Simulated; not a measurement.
**Ti$_{16}$C: geometry relaxation (part 1 of 3)**

The run: geometry relaxation of Ti$_{16}$C (slab, 17 atoms in the cell). Method and program: DFT PBE, scalar-relativistic, plane waves, PAW, PAW set soft_1, no spin polarisation.

The structure derives from an entry of the Crystallography Open Database. The input holds or restrains some coordinates. Forces given for the steps count only the free coordinates. Figures and captions count atoms from 1; the log counts them from 0 in places.

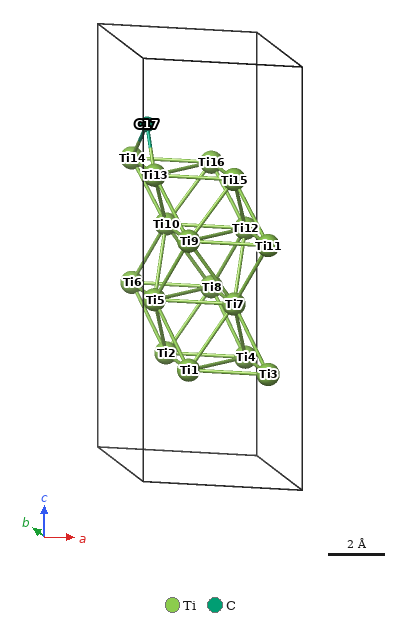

**Figure 1.** The structure as given in the input (ball-and-stick view of the cell of the calculation, with the vacuum cut short, seen slightly off an axis; atoms are numbered from 1 in the order of the input). An atom can appear more than once, as a periodic image.

## Results in brief

| quantity | value |
| --- | --- |
| outcome | converged under the restraints of the input |
| electrons treated | 196 |
| free energy | −40235.9751 eV |
| work function, top face | 5.47 eV |
| work function, bottom face | 4.45 eV |
| Fermi energy | 2.862 eV |
| gap on the k-point mesh | none (metallic) |
| final volume | 670.00 Å³ |
| work function (upper face) | 5.47 eV |
| largest force (length of the vector) at the end, held atoms and coordinates included | 2.660 eV/Å |
| hardware | 4 threads of Arm Neoverse N1, 98 GiB of memory available, shared host |
| wall time | 7.3 min (CPU time 28 min) |
| peak memory | 2.4 GiB |

## Input file
```yaml
crystal:
  lattice:
    - [5.8763264169, 0.0, 0.0]
    - [-2.9381632085, 5.089047958, 0.0]
    - [0.0, 0.0, 22.4042080978]
  atoms:
    - { symbol: Ti, position: [0.3333333333, 0.1666666667, 0.1785378882] }
    - { symbol: Ti, position: [0.3333333333, 0.6666666667, 0.1785378882] }
    - { symbol: Ti, position: [0.8333333333, 0.1666666667, 0.1785378882] }
    - { symbol: Ti, position: [0.8333333333, 0.6666666667, 0.1785378882] }
    - { symbol: Ti, position: [0.1666666667, 0.3333333333, 0.2823234225] }
    - { symbol: Ti, position: [0.1666666667, 0.8333333333, 0.2823234225] }
    - { symbol: Ti, position: [0.6666666667, 0.3333333333, 0.2823234225] }
    - { symbol: Ti, position: [0.6666666667, 0.8333333333, 0.2823234225] }
    - { symbol: Ti, position: [0.3333333333, 0.1666666667, 0.3901740037] }
    - { symbol: Ti, position: [0.3333333333, 0.6666666667, 0.3901740037] }
    - { symbol: Ti, position: [0.8333333333, 0.1666666667, 0.3901740037] }
    - { symbol: Ti, position: [0.8333333333, 0.6666666667, 0.3901740037] }
    - { symbol: Ti, position: [0.1666666667, 0.3333333333, 0.4867035715] }
    - { symbol: Ti, position: [0.1666666667, 0.8333333333, 0.4867035715] }
    - { symbol: Ti, position: [0.6666666667, 0.3333333333, 0.4867035715] }
    - { symbol: Ti, position: [0.6666666667, 0.8333333333, 0.4867035715] }
    - { symbol: C, position: [0.1666666667, 0.5, 0.5607967951] }
basis:
  ecutwfc: 420
kpoints:
  mp_grid: { grid: [6, 6, 1] }
hamiltonian:
  xc: pbe
  pseudopotentials: { kind: paw, paw: { folder: soft_1 } }
scf:
  occupations: { method: gaussian, width: 0.1 }
output:
  forces: true
  eigenvalues: true
relax:
  adjacent_minimum: "off"
  f_tol: 0.025
  max_steps: 16
  constraints:
    - { sites: [0, 1, 2, 3, 4, 5, 6, 7, 8, 9, 10, 11, 12, 13, 14, 15] }
    - { sites: [16], fix: xy }
efield:
  axis: 3
  dipole_correction: true
  ramp_width: 0.04
```

Run as:
```bash
dft run input.yaml --threads 4 --pin off --max-ram 12288MiB --backend cpu --events-out ev --progress --plain --runs-dir out
```

## The program's output
```
Engine: dft, aarch64-unknown-linux-gnu
Pseudopotentials: kind: paw
Pseudopotential: Ti, paw, valence charge 12, recommended cutoff 420 eV (normal), [file]
Pseudopotential: C, paw, valence charge 4, recommended cutoff 420 eV (normal), [file]
Functional definition: PBE
  parameter kappa = 0.804
  parameter beta = 0.06672455060314922
  exchange = pbe_x(kappa = kappa, mu = beta*pi^2/3)
  correlation = pbe_c(beta = beta)
Crystal: 17 atoms, lattice volume = 669.996 Å³
Basis set: ecut = 420 eV, 13071 PW (Γ), exchange–correlation on 80×80×300 points (8 copies of the dense FFT grid, shifted against one another)
Bands: 118, of which v1, the nominal top of the filled ones, is band 98 counted from 1 (97 counted from 0)
Symmetry: 1 space group operations
Space group: P1 (ITA 1), of the structure as read, at distance tolerance 8.8e-5 Å
k-points: 20 of 36 (time reversal used)
Non-local potential: Ti, projectors of the file, l = 0: 3, l = 1: 2, l = 2: 3, l = 3: 1
Non-local potential: C, projectors of the file, l = 0: 2, l = 1: 2, l = 2: 1
PAW form: soft (Blöchl's): semilocal exchange-correlation on the pseudo side does not see the compensation charge
PAW one-centre angular grid: Ti, 590 points (default); XC on 64 Gauss nodes
PAW one-centre angular grid: C, 110 points (default); XC on 64 Gauss nodes
Initial density: superposition of atomic densities (neutral atoms: chi_scale 0, normalization atom)
Initial wavefunctions: pseudopotential atomic-orbital guess
Functional: x = pbe(κ = 0.804, μ = 0.2195149727645171), c = pbe(β = 0.06672455060314922)
SCF iter   1: F=—  HF=-40248.785661 eV  |F-HF|=—  |Δ(HF+E_count)|=         —  Δρ=6.14e-2  dr2=2.45e2  ethr=3.10e-3  p=-0.000 e·Å  D=-4.53e-8 V/Å  ΔV_dip=0.00 eV  dr2_dipole=4.95e1  V_vac-E_F(+/−)=8.05/8.05 eV  ⟨swp⟩=9.9  Hψ=11453  notcnv=0
efield: sawtooth ramp at fractional position 0.8497 (placed from the atoms, in the widest stretch of the axis that holds none; the zero of the levels goes with the place), width 0.0400; the density the first Hamiltonian is built on has a dipole p = -0.000 e·Å; the dipole correction subtracts the counter field D = -4.53e-8 V/Å, which shifts the + side's vacuum level by +0.00 eV against the − side's; the planar-averaged density in the ramp window peaks in size at 3.2e-6 e/Å³
preconditioner: auto → LDOS  [metal: Δε(μ)=0.003 eV  Ē_g=2.843 eV  σ=0.100 eV  W_gap=0.02  n_scr=122 (ndim 8)  ℏωp=11.8 eV  f_vac=0.483  D(μ)=18.50/eV (n_scr^D=122)  β→1.0]
SCF iter   2: F=—  HF=-40265.103240 eV  |F-HF|=—  |Δ(HF+E_count)|=    1.63e1  Δρ=1.20e-1  dr2=1.38e3  ethr=3.10e-3  p=-0.979 e·Å  D=-2.64e-1 V/Å  ΔV_dip=5.92 eV  dr2_dipole=6.76e2  V_vac-E_F(+/−)=5.43/-0.49 eV  ⟨swp⟩=16.5  Hψ=16150  notcnv=2  defer=141  recentre
SCF iter   3: F=—  HF=-40237.559597 eV  |F-HF|=—  |Δ(HF+E_count)|=    2.75e1  Δρ=2.93e-2  dr2=5.43e1  ethr=3.10e-3  p=-0.180 e·Å  D=-4.86e-2 V/Å  ΔV_dip=1.09 eV  dr2_dipole=1.22e1  V_vac-E_F(+/−)=7.04/5.98 eV  ⟨swp⟩=11.8  Hψ=13945  notcnv=0  defer=52
SCF iter   4: F=—  HF=-40235.856900 eV  |F-HF|=—  |Δ(HF+E_count)|=    1.70e0  Δρ=1.25e-2  dr2=1.18e1  ethr=3.10e-3  p=-0.161 e·Å  D=-4.34e-2 V/Å  ΔV_dip=0.97 eV  dr2_dipole=5.42e0  V_vac-E_F(+/−)=5.95/4.98 eV  ⟨swp⟩=6.2  Hψ=4896  notcnv=1  defer=71
SCF iter   5: F=—  HF=-40235.753794 eV  |F-HF|=—  |Δ(HF+E_count)|=   1.03e-1  Δρ=7.46e-3  dr2=4.18e0  ethr=3.10e-3  p=-0.280 e·Å  D=-7.57e-2 V/Å  ΔV_dip=1.70 eV  dr2_dipole=2.17e0  V_vac-E_F(+/−)=5.77/4.08 eV  ⟨swp⟩=2.8  Hψ=3040  notcnv=0  defer=76
SCF iter   6: F=—  HF=-40235.708786 eV  |F-HF|=—  |Δ(HF+E_count)|=   4.50e-2  Δρ=1.85e-3  dr2=1.24e-1  ethr=2.13e-3  p=-0.269 e·Å  D=-7.27e-2 V/Å  ΔV_dip=1.63 eV  dr2_dipole=4.20e-2  V_vac-E_F(+/−)=5.72/4.10 eV  ⟨swp⟩=2.4  Hψ=2630  notcnv=0  defer=75
SCF iter   7: F=—  HF=-40235.693552 eV  |F-HF|=—  |Δ(HF+E_count)|=   1.52e-2  Δρ=7.57e-4  dr2=1.73e-2  ethr=6.34e-5  p=-0.220 e·Å  D=-5.95e-2 V/Å  ΔV_dip=1.33 eV  dr2_dipole=6.48e-3  V_vac-E_F(+/−)=5.74/4.41 eV  ⟨swp⟩=3.4  Hψ=3414  notcnv=0  defer=76
SCF iter   8: F=—  HF=-40235.695938 eV  |F-HF|=—  |Δ(HF+E_count)|=   2.39e-3  Δρ=3.26e-4  dr2=2.44e-3  ethr=8.83e-6  p=-0.201 e·Å  D=-5.44e-2 V/Å  ΔV_dip=1.22 eV  dr2_dipole=1.22e-3  V_vac-E_F(+/−)=5.72/4.50 eV  ⟨swp⟩=2.3  Hψ=3128  notcnv=0  defer=73
SCF iter   9: F=—  HF=-40235.696049 eV  |F-HF|=—  |Δ(HF+E_count)|=   1.12e-4  Δρ=1.21e-4  dr2=3.03e-4  ethr=1.25e-6  p=-0.202 e·Å  D=-5.46e-2 V/Å  ΔV_dip=1.22 eV  dr2_dipole=2.70e-5  V_vac-E_F(+/−)=5.71/4.48 eV  ⟨swp⟩=2.5  Hψ=3181  notcnv=0  defer=73
SCF iter  10: F=—  HF=-40235.696157 eV  |F-HF|=—  |Δ(HF+E_count)|=   1.08e-4  Δρ=5.87e-5  dr2=9.41e-5  ethr=1.55e-7  p=-0.206 e·Å  D=-5.57e-2 V/Å  ΔV_dip=1.25 eV  dr2_dipole=1.79e-5  V_vac-E_F(+/−)=5.70/4.46 eV  ⟨swp⟩=3.2  Hψ=3840  notcnv=0  defer=73
SCF iter  11: F=-40235.696164 eV  HF=-40235.696164 eV  |F-HF|=1.62e-7  |Δ(HF+E_count)|=   6.37e-6  Δρ=2.02e-5  dr2=4.71e-6  ethr=7.97e-9  p=-0.207 e·Å  D=-5.59e-2 V/Å  ΔV_dip=1.25 eV  dr2_dipole=5.91e-7  V_vac-E_F(+/−)=5.70/4.45 eV  ⟨swp⟩=21.3  Hψ=14006  notcnv=0
SCF 1 converged in 11 iterations: F = -40235.696164 eV  dr2 = 4.71e-6
  greatest PAW one-centre occupation: 0.999 electrons in one spin orbital (limit 2), on the Ti atom at site 4 (counted from 0), in its partial waves of l = 0
relax step   1: F+E_penalty+E_count = -40235.69616353 eV  Δ(F+E_penalty+E_count) = +0.000e0 eV  max|allowed force component| = 2.514e0 eV/Å  Δτ_max = 0.0000 Å  (11 SCF iters, dr2 threshold 1.56e-5 eV, accepted)
Initial density: handed on by an earlier stage of this run
Initial wavefunctions: those handed on with the density
iter 1 solved again at ethr=6.87e-4 eV; its pass at ethr=3.10e-3 eV (dr2=1.35e0 eV) is discarded
SCF iter   1: F=—  HF=-40235.995875 eV  |F-HF|=—  |Δ(HF+E_count)|=         —  Δρ=6.80e-3  dr2=1.44e0  ethr=6.87e-4  p=-0.207 e·Å  D=-5.59e-2 V/Å  ΔV_dip=1.25 eV  dr2_dipole=4.80e-1  V_vac-E_F(+/−)=5.72/4.47 eV  ⟨swp⟩=1.0  Hψ=6239  notcnv=0  defer=70
efield: sawtooth ramp at fractional position 0.8497 (handed on by an earlier solve), width 0.0400; the density the first Hamiltonian is built on has a dipole p = -0.207 e·Å; the dipole correction subtracts the counter field D = -5.59e-2 V/Å, which shifts the + side's vacuum level by +1.25 eV against the − side's; the planar-averaged density in the ramp window peaks in size at 9.7e-6 e/Å³
eigensolver tolerance schedule calibrated: the retry pair's looser diagonalisation under-reported the residual by θ = 0.07 (0.10/decade); ethr = c·dr2/N_el runs at the constant in force after the calibration composes with the one it found (an armed cap, an earlier calibration), c = 9.6e-2
preconditioner: auto → LDOS  [metal: Δε(μ)=0.003 eV  Ē_g=2.346 eV  σ=0.100 eV  W_gap=0.02  n_scr=122 (ndim 8)  ℏωp=11.8 eV  f_vac=0.497  D(μ)=30.63/eV (n_scr^D=278)  β→1.0]
SCF iter   2: F=—  HF=-40235.944508 eV  |F-HF|=—  |Δ(HF+E_count)|=   5.14e-2  Δρ=4.65e-3  dr2=3.59e-1  ethr=6.87e-4  p=-0.190 e·Å  D=-5.14e-2 V/Å  ΔV_dip=1.15 eV  dr2_dipole=7.84e-2  V_vac-E_F(+/−)=5.60/4.45 eV  ⟨swp⟩=2.1  Hψ=3298  notcnv=0  defer=70
SCF iter   3: F=—  HF=-40235.925698 eV  |F-HF|=—  |Δ(HF+E_count)|=   1.88e-2  Δρ=1.19e-3  dr2=3.43e-2  ethr=1.77e-4  p=-0.190 e·Å  D=-5.14e-2 V/Å  ΔV_dip=1.15 eV  dr2_dipole=9.73e-3  V_vac-E_F(+/−)=5.60/4.45 eV  ⟨swp⟩=2.5  Hψ=3870  notcnv=0  defer=70
SCF iter   4: F=—  HF=-40235.923912 eV  |F-HF|=—  |Δ(HF+E_count)|=   1.79e-3  Δρ=2.19e-4  dr2=1.08e-3  ethr=1.69e-5  p=-0.187 e·Å  D=-5.06e-2 V/Å  ΔV_dip=1.13 eV  dr2_dipole=2.79e-4  V_vac-E_F(+/−)=5.58/4.45 eV  ⟨swp⟩=2.0  Hψ=3372  notcnv=0  defer=66
SCF iter   5: F=—  HF=-40235.923908 eV  |F-HF|=—  |Δ(HF+E_count)|=   3.62e-6  Δρ=7.80e-5  dr2=1.21e-4  ethr=5.30e-7  p=-0.187 e·Å  D=-5.04e-2 V/Å  ΔV_dip=1.13 eV  dr2_dipole=5.58e-5  V_vac-E_F(+/−)=5.58/4.45 eV  ⟨swp⟩=2.2  Hψ=3109  notcnv=0  defer=66
SCF iter   6: F=-40235.923869 eV  HF=-40235.923907 eV  |F-HF|=3.77e-5  |Δ(HF+E_count)|=   1.25e-6  Δρ=3.02e-5  dr2=2.83e-5  ethr=4.92e-8  p=-0.186 e·Å  D=-5.03e-2 V/Å  ΔV_dip=1.13 eV  dr2_dipole=1.69e-5  V_vac-E_F(+/−)=5.58/4.45 eV  ⟨swp⟩=12.2  Hψ=10165  notcnv=0
SCF 2 converged in 6 iterations: F = -40235.923869 eV  dr2 = 2.83e-5
relax step   2: F+E_penalty+E_count = -40235.92386933 eV  Δ(F+E_penalty+E_count) = -2.277e-1 eV  max|allowed force component| = 1.237e0 eV/Å  Δτ_max = 0.1181 Å  (6 SCF iters, dr2 threshold 1.00e-4 eV, accepted)
iter 1 solved again at ethr=4.48e-4 eV; its pass at ethr=3.10e-3 eV (dr2=8.78e-1 eV) is discarded
SCF iter   1: F=—  HF=-40236.025165 eV  |F-HF|=—  |Δ(HF+E_count)|=         —  Δρ=5.76e-3  dr2=9.39e-1  ethr=4.48e-4  p=-0.186 e·Å  D=-5.03e-2 V/Å  ΔV_dip=1.13 eV  dr2_dipole=2.72e-1  V_vac-E_F(+/−)=5.59/4.46 eV  ⟨swp⟩=1.0  Hψ=6234  notcnv=0  defer=72
efield: sawtooth ramp at fractional position 0.8497 (handed on by an earlier solve), width 0.0400; the density the first Hamiltonian is built on has a dipole p = -0.186 e·Å; the dipole correction subtracts the counter field D = -5.03e-2 V/Å, which shifts the + side's vacuum level by +1.13 eV against the − side's; the planar-averaged density in the ramp window peaks in size at 9.4e-6 e/Å³
preconditioner: auto → LDOS  [metal: Δε(μ)=0.001 eV  Ē_g=2.354 eV  σ=0.100 eV  W_gap=0.01  n_scr=122 (ndim 8)  ℏωp=11.8 eV  f_vac=0.499  D(μ)=30.31/eV (n_scr^D=278)  β→1.0]
SCF iter   2: F=—  HF=-40235.986451 eV  |F-HF|=—  |Δ(HF+E_count)|=   3.87e-2  Δρ=3.79e-3  dr2=1.83e-1  ethr=4.48e-4  p=-0.166 e·Å  D=-4.48e-2 V/Å  ΔV_dip=1.00 eV  dr2_dipole=2.32e-2  V_vac-E_F(+/−)=5.45/4.45 eV  ⟨swp⟩=2.1  Hψ=3308  notcnv=0  defer=72
SCF iter   3: F=—  HF=-40235.973130 eV  |F-HF|=—  |Δ(HF+E_count)|=   1.33e-2  Δρ=9.70e-4  dr2=2.23e-2  ethr=9.33e-5  p=-0.168 e·Å  D=-4.54e-2 V/Å  ΔV_dip=1.02 eV  dr2_dipole=5.71e-3  V_vac-E_F(+/−)=5.47/4.45 eV  ⟨swp⟩=2.6  Hψ=4004  notcnv=0  defer=72
SCF iter   4: F=—  HF=-40235.971894 eV  |F-HF|=—  |Δ(HF+E_count)|=   1.24e-3  Δρ=1.92e-4  dr2=8.28e-4  ethr=1.14e-5  p=-0.165 e·Å  D=-4.47e-2 V/Å  ΔV_dip=1.00 eV  dr2_dipole=2.03e-4  V_vac-E_F(+/−)=5.45/4.45 eV  ⟨swp⟩=2.0  Hψ=3327  notcnv=0  defer=72
SCF iter   5: F=-40235.971835 eV  HF=-40235.971866 eV  |F-HF|=3.07e-5  |Δ(HF+E_count)|=   2.78e-5  Δρ=5.38e-5  dr2=3.83e-5  ethr=4.88e-8  p=-0.165 e·Å  D=-4.44e-2 V/Å  ΔV_dip=1.00 eV  dr2_dipole=1.43e-5  V_vac-E_F(+/−)=5.45/4.45 eV  ⟨swp⟩=13.1  Hψ=10743  notcnv=0
SCF 3 converged in 5 iterations: F = -40235.971835 eV  dr2 = 3.83e-5
relax step   3: F+E_penalty+E_count = -40235.97183521 eV  Δ(F+E_penalty+E_count) = -4.797e-2 eV  max|allowed force component| = 3.416e-1 eV/Å  Δτ_max = 0.0978 Å  (5 SCF iters, dr2 threshold 9.56e-5 eV, accepted)
```
